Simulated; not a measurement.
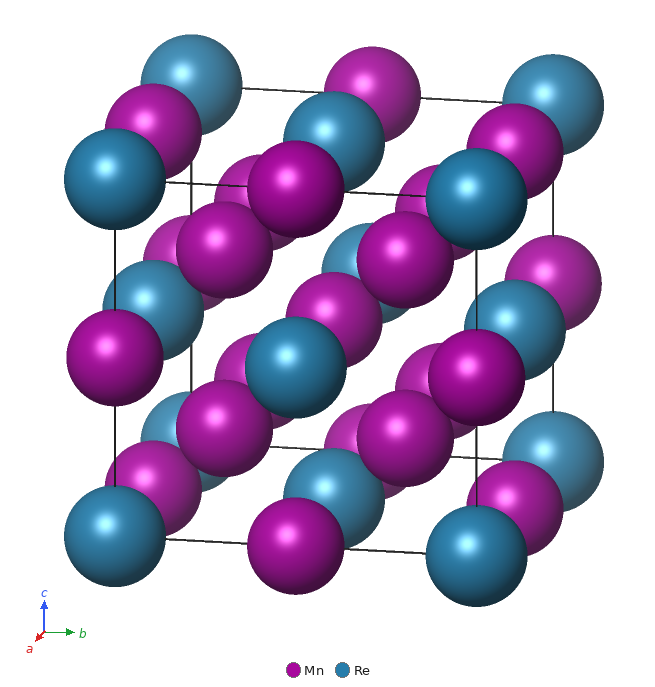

Structure drawing (spheres-only), viewed slightly off an axis. The conventional unit cell is drawn as a box.

Give a description of the structure.

The structure is one of Mn₃Re. Symmetry: Fm-3m (No. 225), face-centred cubic lattice. Its structure type: D0₃ (BiF₃ or Fe₃Al type). Cell content 12 Mn, 4 Re; Z = 4. About every Re there are eight Mn in a cubic arrangement. Mn takes two kinds of site: 8c with four Mn and four Re in a cubic arrangement; 4b with eight Mn in a cubic arrangement. Not all metal-metal contacts are counted.

Provenance: a structure listed in the Materials Project. Earlier steps of the study may have refined or changed the cell and positions. It went into a calculation with the program.

At this level of theory the cell isn't at rest (stretched, at -6 GPa), so its distances can differ from those at equilibrium, the more so the softer the solid.

Cost: the PBEsol single point behind this (4 atoms in its input) needed 5.3 s on 2 threads (processor not recorded). The program was a development build.
